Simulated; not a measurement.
# TeWS (model structure): what the settings do to the optical spectrum

Settings are changed, step by step, from a base run on TeWS (model structure). The cell was made here by substitution or stacking, whether or not such a phase is known.

Program: an electronic-structure code. Level of theory: DFT, PBE, plane-wave PAW, default files, scalar-relativistic, independent-particle optical response without local fields. Results are calculated unless marked as measured.

### Step 1. The structure

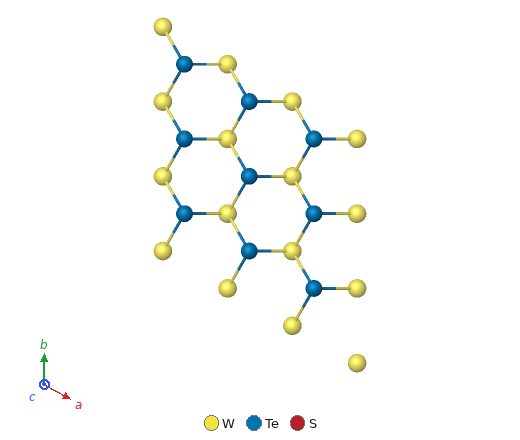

The starting structure, seen from above (tungsten yellow, tellurium blue, sulfur red). 3×3×1 cells are drawn. Bonds to atoms that aren't drawn are left out. S lies hidden behind other atoms in this view. Some periodic images of atoms are drawn too.

The cell holds 3 atoms: 1 W, 1 Te and 1 S. Cell: a = 3.384 Å, b = 3.384 Å, c = 30.517 Å, α = 90.0°, β = 90.0°, γ = 120.0°. All Se replaced by Te in a single layer of WSeS. Vacuum lies along c. The height across the vacuum is the one that the program set for its solve, not the one typed.

### Step 2. Relaxation

The structure was built or cut out here, so it is relaxed before any spectrum is computed.

This step: DFT, PBE, plane-wave PAW, default files, scalar-relativistic, relaxation.

input.yaml reads:

```yaml
crystal:
  lattice:
    - [3.38408055, 0.0, 0.0]
    - [-1.69204028, 2.93069973, 0.0]
    - [0.0, 0.0, 19.22355968]
  atoms:
    - { symbol: W, position: [0.0, 0.0, 0.49535675] }
    - { symbol: Te, position: [0.33333333, 0.66666667, 0.58735373] }
    - { symbol: S, position: [0.33333333, 0.66666667, 0.41264627] }
  periodic: [true, true, false]
kpoints:
  mp_grid: { grid: [9, 9, 1] }
scf:
  occupations: { method: fermi_dirac, width: 0.05 }
hamiltonian:
  xc: pbe
  pseudopotentials: { kind: paw }
output:
  forces: true
  stress: true
relax:
  f_tol: 0.02
  max_steps: 50
  cell: {}
```

Command:

```
$ dft run input.yaml --threads 4 --pin off --max-ram 8192MiB --backend cpu --events-out ev --progress --plain --runs-dir out
```

Numbers of over 12 decimals in the logs are rounded to 6 here.

The log of the run:

```text
[...]
F+E_penalty+E_count = -18267.95915679 eV   max|allowed force component| = 1.723e-2 eV/Å   (the final SCF, on the basis selected at the relaxed cell)
  cell:  # Å, volume = 299.5220 Å³
    - [3.366496, 2.8717511122040553e-9, 0]
    - [-1.683248, 2.915471, 0]
    - [0, 0, 30.516999]
  atoms:
    - { symbol: W, position: [3.793163055504358e-17, 4.93432454938517e-17, 0.309271] }
    - { symbol: Te, position: [0.333333, 0.666667, 0.371902] }
    - { symbol: S, position: [0.333333, 0.666667, 0.260797] }
[key lines of the parts left out:]
SCF converged after 7 iterations
Free energy (F): -18267.959157 eV
Fermi energy:    -4.390618 eV
P = ½ c Tr σ = 0.0346 N/m
```

Wall time 20 s (4 threads of AMD EPYC 7R43, shared host); peak memory 0.69 GiB; 72 s of CPU time.

With the open boundary the program solves in a cell lengthened to 30.5 Å along the normal; volumes below are of that cell.

Step by step:

```tsv
step	energy less that of the first step (eV)	largest force component (eV/Å)	volume (Å³)
1	0.0000	3.3108	302.66
2	0.1445	2.7591	302.92
3	-0.1991	0.4612	302.76
4	-0.2055	0.0251	302.61
5	-0.2073	0.0853	298.57
6	-0.2077	0.0172	299.52
7*	-0.2076	0.0172	299.52
```

Relaxation steps marked * repeat the geometry before them on a plane-wave basis chosen anew for their cell, so energy and pressure can jump there. Relaxation step 2 was tried and not accepted.

The run keeps the 6 symmetry operations that it works with, so distortions that break them were not tested.

```tsv
cell as run	before	after	change
a (Å)	3.384	3.366	-0.5 %
b (Å)	3.384	3.366	-0.5 %
```

The atoms that moved most (Å, along periodic axes as changes of fractional coordinates times the final cell, across vacuum about the mean position):

```tsv
atom	dx	dy	dz	length
W1	0.000	0.000	-0.085	0.085
Te2	0.000	0.000	0.058	0.058
S3	0.000	0.000	0.026	0.026
```

Final coordinates:

```cif
data_structure
_symmetry_space_group_name_H-M 'P 1'
_symmetry_Int_Tables_number 1
_cell_length_a 3.3665
_cell_length_b 3.3665
_cell_length_c 30.5170
_cell_angle_alpha 90.000
_cell_angle_beta 90.000
_cell_angle_gamma 120.000
_cell_volume 299.52
loop_
_atom_site_label
_atom_site_type_symbol
_atom_site_fract_x
_atom_site_fract_y
_atom_site_fract_z
_atom_site_occupancy
W1 W 0.00000 0.00000 0.30927 1
Te2 Te 0.33333 0.66667 0.37190 1
S3 S 0.33333 0.66667 0.26080 1
```

The relaxation ends with a largest force component of 0.017 eV/Å.

### Step 3. Spectrum

With the density converged, the vertical transitions are summed over the zone.

This step: DFT, PBE, plane-wave PAW, default files, scalar-relativistic, independent-particle optical response without local fields.

input.yaml reads:

```yaml
crystal:
  lattice:
    - [3.3664960631, 2.9e-09, 0.0]
    - [-1.683248034, 2.9154711109, 0.0]
    - [0.0, 0.0, 30.5169985677]
  atoms:
    - { symbol: W, position: [0.0, 0.0, 0.3092705358] }
    - { symbol: Te, position: [0.3333333333, 0.6666666667, 0.3719017568] }
    - { symbol: S, position: [0.3333333333, 0.6666666667, 0.2607971367] }
  periodic: [true, true, false]
kpoints:
  mp_grid: { grid: [9, 9, 1] }
scf:
  occupations: { method: fixed }
hamiltonian:
  xc: pbe
  pseudopotentials: { kind: paw }
output:
  optics:
    e_range: [0, 12]
    de: 0.05
    sigma: 0.1
    nscf_kmesh: { grid: [18, 18, 1] }
    bands: { spectra_wanted_up_to: 12 }
```

The log of the run:

```text
[...]
Crystal: 3 atoms, lattice volume = 299.522 Å³
Basis set: ecut = 420 eV, 5897 PW (Γ)
Bands: 22, of which v1, the nominal top of the filled ones, is band 18 counted from 1 (17 counted from 0)
[...]
k-points: 12 of 81 (time reversal used)
[...]
SCF 1 converged in 13 iterations: F = -18267.959185 eV  dr2 = 3.29e-12
[...]
SCF converged after 13 iterations
Free energy (F): -18267.959185 eV
[...]
Fermi energy:    -4.980396 eV
[...]
(head of the table of spectra)
# eps_inf(xx yy zz) = 4.569740 4.569740 2.790459
# eps_inf_bands = all
# eps_inf_summed_bands(xx yy zz) = 4.546332 4.546332 2.768391
# eps_inf_completed(xx yy zz) = 4.569740 4.569740 2.790459
# k_sum = mesh_cells
# eps2_relative_error = 0.0008
# eps_inf_relative_error = 0.0038
# f_sum_n_eff(xx yy zz) = 23.355573 23.355573 23.631778 of n_electrons = 36.000000
# f_sum_n_eff_momentum_only(xx yy zz) = 20.189841 20.189841 20.398607
# n_bands = 58
# n_bands_set_by = photon_energy
# valid_up_to_ev = 16.650093
# evaluated_top_ev = 96.100000
# all_electron_strengths = true
# band_completion = completed
# lanczos_steps = 8
# wanted_up_to_ev = 12.000000
# change_inside_cells = 0.0002 (estimated)
```

The job ended after 74 s (4 threads; peak memory 1.4 GiB; 4.8 min of CPU time).

This step gave:

- static polarisability along x: 8.669 Å
- onset (0.5 % absorbance, or the direct gap if higher): 1.544 eV
- strongest absorbance peak: 3.616 eV
- peak absorbance: 28.55 %
- least direct gap on the mesh: 1.544 eV
- bands summed: 58
- spectra valid up to: 16.65 eV
- program's estimate of the k-sum error in Im epsilon: 0.08 %
- electrons in the f-sum: 23.36

The absorbance of the free sheet, E ∥ x or y has structure finer than the step of the table below, so its rows give means over 1 eV, whole bins alone (the curve runs from 0 to 12 eV). Peaks (eV: height): 2.1: 14.4, 2.9: 22.9, 3.6: 28.5, 4.5: 20.0, 5.8: 17.4, 9.0: 14.1.

Table of absorbance of the free sheet, E ∥ x or y by photon energy; means over each step:

```tsv
photon energy (eV)	absorbance of the free sheet, E ∥ x or y (%)
1	0.0628
2	8.42
3	16.8
4	18.5
5	15.7
6	15.0
7	11.0
8	10.7
9	12.6
10	11.5
11	10.2
```

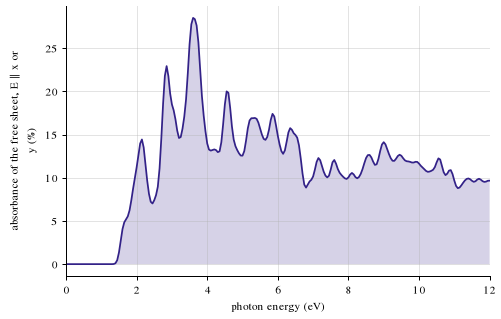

Absorbance of the free sheet, E ∥ x or y against photon energy.

### Step 4. Line width, 0.03 eV

The broadening is typed; it stands in for lifetimes and for the finite mesh, and it sets peak heights.

input.yaml: that of step 3 with these lines changed.

```diff
@@ -21,3 +21,3 @@
     de: 0.05
-    sigma: 0.1
+    sigma: 0.03
     nscf_kmesh: { grid: [18, 18, 1] }
```

The log of the run:

```text
[...]
Crystal: 3 atoms, lattice volume = 299.522 Å³
Basis set: ecut = 420 eV, 5897 PW (Γ)
Bands: 22, of which v1, the nominal top of the filled ones, is band 18 counted from 1 (17 counted from 0)
[...]
k-points: 12 of 81 (time reversal used)
[...]
SCF 1 converged in 13 iterations: F = -18267.959185 eV  dr2 = 3.29e-12
[...]
SCF converged after 13 iterations
Free energy (F): -18267.959185 eV
[...]
Fermi energy:    -4.980396 eV
[...]
(head of the table of spectra)
# eps_inf(xx yy zz) = 4.567868 4.567868 2.790192
# eps_inf_bands = all
# eps_inf_summed_bands(xx yy zz) = 4.543934 4.543934 2.767641
# eps_inf_completed(xx yy zz) = 4.567868 4.567868 2.790192
# k_sum = mesh_cells
# eps2_relative_error = 0.0006
# eps_inf_relative_error = 0.0038
# f_sum_n_eff(xx yy zz) = 23.247669 23.247669 23.525580 of n_electrons = 36.000000
# f_sum_n_eff_momentum_only(xx yy zz) = 20.133692 20.133692 20.348171
# n_bands = 57
# n_bands_set_by = photon_energy
# valid_up_to_ev = 16.667723
# evaluated_top_ev = 95.300000
# all_electron_strengths = true
# band_completion = completed
# lanczos_steps = 8
# wanted_up_to_ev = 12.000000
# change_inside_cells = 0.0002 (estimated)
```

It took 71 s on 4 threads; peak memory 1.4 GiB; 4.6 min of CPU time.

This step gave:

| Item | Value |
| --- | --- |
| static polarisability along x | 8.664 Å |
| strongest absorbance peak | 3.565 eV |
| peak absorbance | 30.01 % |
| bands summed | 57 |
| spectra valid up to | 16.67 eV |
| program's estimate of the k-sum error in Im epsilon | 0.06 % |
| electrons in the f-sum | 23.25 |

The absorbance of the free sheet has structure finer than the step of the table below, so its rows give means over 0.5 eV, whole bins alone (the curve runs from 0 to 12 eV). Peaks (eV: height): base run 2.15: 14.4, 2.85: 22.9, 3.60: 28.5, 4.55: 20.0, 5.85: 17.4, 9.00: 14.1; line width, 0.03 eV 2.85: 27.5, 3.05: 19.7, 3.55: 29.9, 4.60: 22.9, 5.40: 18.1, 5.85: 19.2, 6.35: 17.5.

The runs together. Table of absorbance of the free sheet by photon energy; means over each step:

```tsv
photon energy (eV)	base run (%)	line width, 0.03 eV (%)
1.0	0	0
1.5	2.15	2.14
2.0	10.7	10.9
2.5	9.71	8.97
3.0	18.6	18.7
3.5	23.2	23.4
4.0	16.1	15.6
4.5	16.2	16.2
5.0	14.0	13.9
5.5	15.8	15.6
6.0	15.0	14.9
6.5	13.9	14.1
7.0	10.5	10.5
7.5	11.0	10.9
8.0	10.2	10.2
8.5	11.6	11.6
9.0	12.9	12.8
9.5	12.2	12.2
10.0	11.4	11.4
10.5	11.2	11.2
11.0	9.80	9.75
11.5	9.73	9.79
```

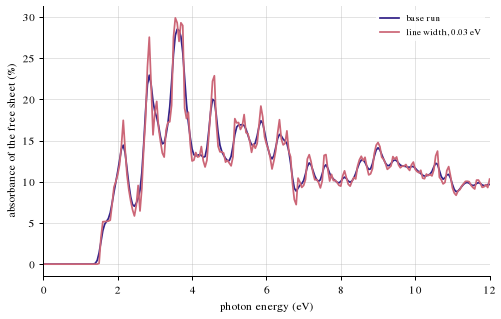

Absorbance of the free sheet, plotted against photon energy.

The static polarisability hardly moves (8.669 to 8.664 Å), the least direct gap stays at 1.54 eV, the onset stays at 1.54 eV and the strongest peak goes from 3.62 to 3.56 eV, at about the same cost.

### Step 5. Coarser mesh, 9×9×1

The spectrum is a sum over the zone, so the mesh is the first thing to converge.

input.yaml: that of step 4 with these lines changed.

```diff
@@ -21,4 +21,4 @@
     de: 0.05
-    sigma: 0.03
-    nscf_kmesh: { grid: [18, 18, 1] }
+    sigma: 0.1
+    nscf_kmesh: { grid: [9, 9, 1] }
     bands: { spectra_wanted_up_to: 12 }
```

The log of the run:

```text
[...]
Crystal: 3 atoms, lattice volume = 299.522 Å³
Basis set: ecut = 420 eV, 5897 PW (Γ)
Bands: 22, of which v1, the nominal top of the filled ones, is band 18 counted from 1 (17 counted from 0)
[...]
k-points: 12 of 81 (time reversal used)
[...]
SCF 1 converged in 13 iterations: F = -18267.959185 eV  dr2 = 3.29e-12
[...]
SCF converged after 13 iterations
Free energy (F): -18267.959185 eV
[...]
Fermi energy:    -4.980396 eV
[...]
(head of the table of spectra)
# eps_inf(xx yy zz) = 4.570252 4.570252 2.790682
# eps_inf_bands = all
# eps_inf_summed_bands(xx yy zz) = 4.546811 4.546811 2.768531
# eps_inf_completed(xx yy zz) = 4.570252 4.570252 2.790682
# k_sum = mesh_cells
# eps2_relative_error = 0.0009
# eps_inf_relative_error = 0.0039
# f_sum_n_eff(xx yy zz) = 23.362101 23.362101 23.636738 of n_electrons = 36.000000
# f_sum_n_eff_momentum_only(xx yy zz) = 20.189036 20.189036 20.400881
# n_bands = 58
# n_bands_set_by = photon_energy
# valid_up_to_ev = 16.649336
# evaluated_top_ev = 96.100000
# all_electron_strengths = true
# band_completion = completed
# lanczos_steps = 8
# wanted_up_to_ev = 12.000000
# change_inside_cells = 0.0003 (estimated)
```

Wall time 31 s (4 threads); peak memory 1.3 GiB.

Numbers from this step:

| Item | Value |
| --- | --- |
| static polarisability along x | 8.670 Å |
| strongest absorbance peak | 3.616 eV |
| peak absorbance | 28.56 % |
| bands summed | 58 |
| spectra valid up to | 16.65 eV |
| program's estimate of the k-sum error in Im epsilon | 0.09 % |
| electrons in the f-sum | 23.36 |

The absorbance of the free sheet has structure finer than the step of the table below, so its rows give means over 0.5 eV, whole bins alone (the curve runs from 0 to 12 eV). Peaks (eV: height): base run 2.15: 14.4, 2.85: 22.9, 3.60: 28.5, 4.55: 20.0, 5.85: 17.4, 9.00: 14.1; coarser mesh, 9×9×1 2.15: 14.4, 2.85: 22.9, 3.60: 28.5, 4.55: 20.0, 5.85: 17.4, 9.00: 14.1.

The runs together. Absorbance of the free sheet against photon energy; means over each step:

```tsv
photon energy (eV)	base run (%)	coarser mesh, 9×9×1 (%)
1.0	0	0
1.5	2.15	2.15
2.0	10.7	10.7
2.5	9.71	9.72
3.0	18.6	18.6
3.5	23.2	23.2
4.0	16.1	16.1
4.5	16.2	16.3
5.0	14.0	14.0
5.5	15.8	15.8
6.0	15.0	15.0
6.5	13.9	13.9
7.0	10.5	10.5
7.5	11.0	11.0
8.0	10.2	10.2
8.5	11.6	11.6
9.0	12.9	12.9
9.5	12.2	12.2
10.0	11.4	11.4
10.5	11.2	11.2
11.0	9.80	9.80
11.5	9.73	9.73
```

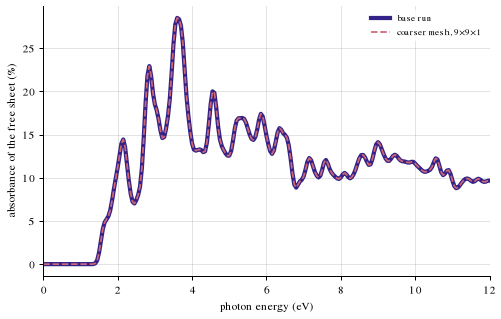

Absorbance of the free sheet, plotted against photon energy.

The static polarisability stays at 8.67 Å, the least direct gap stays at 1.54 eV, the onset stays at 1.54 eV and the strongest peak stays at 3.62 eV, in 41 % of the base run's time.

### Step 6. A changed input

In this try the input is made faulty on purpose, to show what that does.

input.yaml: that of step 5 with these lines changed.

```diff
@@ -14,2 +14,3 @@
   occupations: { method: fixed }
+  max_iter: 60
 hamiltonian:
@@ -22,3 +23,4 @@
     sigma: 0.1
-    nscf_kmesh: { grid: [9, 9, 1] }
+    nscf_kmesh: { grid: [18, 18, 1] }
     bands: { spectra_wanted_up_to: 12 }
+    nbands: 0.1
```

The log of the run:

```text
Error: YAML parse error: error: line 26 column 5: unknown field `nbands`, expected one of e_range, de, sigma, scheme, scissors, drude_damping, nscf_kmesh, kdotp_interpolation, bands, direct_gap_floor, off_mesh_gap_check, smearing_carriers
  --> <input>:26:5
   |
24 |     nscf_kmesh: { grid: [18, 18, 1] }
25 |     bands: { spectra_wanted_up_to: 12 }
26 |     nbands: 0.1
   |     ^ unknown field `nbands`, expected one of e_range, de, sigma, scheme, scissors, drude_damping, nscf_kmesh, kdotp_interpolation, bands, direct_gap_floor, off_mesh_gap_check, smearing_carriers
```

Run time: 0.05 s. Hardware: 4 threads; peak memory 0.034 GiB.

The run ended with an error.

The program's message: “Error: YAML parse error: error: line 26 column 5: unknown field `nbands`, expected one of e_range, de, sigma, scheme, scissors, drude_damping, nscf_kmesh, kdotp_interpolation, bands, direct_gap_floor, …”

The change that led to it: output.optics.nbands = 0.1.

The cure is to go back to the base run's input.

### Step 7. Spin-orbit coupling

Does spin-orbit coupling matter here? It needs spinor wave functions, so it costs several times more.

This step: DFT, PBE, plane-wave PAW, default files, with spin-orbit coupling, independent-particle optical response without local fields.

input.yaml: that of step 6 with these lines changed.

```diff
@@ -14,6 +14,8 @@
   occupations: { method: fixed }
-  max_iter: 60
 hamiltonian:
   xc: pbe
-  pseudopotentials: { kind: paw }
+  pseudopotentials: { kind: paw_fr }
+magnetization:
+  noncollinear: true
+  spin_orbit: true
 output:
@@ -25,2 +27 @@
     bands: { spectra_wanted_up_to: 12 }
-    nbands: 0.1
```

The log of the run:

```text
[...]
Crystal: 3 atoms, lattice volume = 299.522 Å³
Basis set: ecut = 420 eV, 5897 PW (Γ)
Bands: 44, of which v1, the nominal top of the filled ones, is band 36 counted from 1 (35 counted from 0)
[...]
k-points: 12 of 81 (time reversal used)
[...]
SCF 1 converged in 16 iterations: F = -18295.272006 eV  dr2 = 2.23e-13
[...]
SCF converged after 16 iterations
Magnetization: |M| = 0.0000 μB,  M = (+0.0000, +0.0000, +0.0000) μB
[...]
Free energy (F): -18295.272006 eV
[...]
Fermi energy:    -4.935242 eV
[...]
(head of the table of spectra)
# eps_inf(xx yy zz) = 4.643991 4.643991 2.795783
# eps_inf_bands = all
# eps_inf_summed_bands(xx yy zz) = 4.620249 4.620249 2.773370
# eps_inf_completed(xx yy zz) = 4.643991 4.643991 2.795783
# k_sum = mesh_cells
# eps2_relative_error = 0.0006
# eps_inf_relative_error = 0.0038
# f_sum_n_eff(xx yy zz) = 23.276295 23.276295 23.548774 of n_electrons = 36.000000
# f_sum_n_eff_momentum_only(xx yy zz) = 20.196488 20.196488 20.406088
# n_bands = 115
# n_bands_set_by = photon_energy
# valid_up_to_ev = 16.415763
# evaluated_top_ev = 95.900000
# all_electron_strengths = true
# band_completion = completed
# lanczos_steps = 8
# wanted_up_to_ev = 12.000000
# change_inside_cells = 0.0002 (estimated)
```

Run time: 7.8 min. Hardware: 4 threads; peak memory 3.2 GiB.

Numbers from this step:

| Quantity | Value |
| --- | --- |
| static polarisability along x | 8.849 Å |
| onset (0.5 % absorbance, or the direct gap if higher) | 1.285 eV |
| strongest absorbance peak | 3.536 eV |
| peak absorbance | 25.20 % |
| least direct gap on the mesh | 1.285 eV |
| bands summed | 115 |
| spectra valid up to | 16.42 eV |
| program's estimate of the k-sum error in Im epsilon | 0.06 % |
| electrons in the f-sum | 23.28 |

[end of part 1 of 2]

[Logs are printed without paths, hosts, clocks, repeated set-up lines and the standing remarks that a program may print on its own settings, such as how far it seeks lower states.]

[Hosts, paths, dates, database ids (printed as entryN), source tags and the programs' standing remarks are cut or masked in the printed files.]
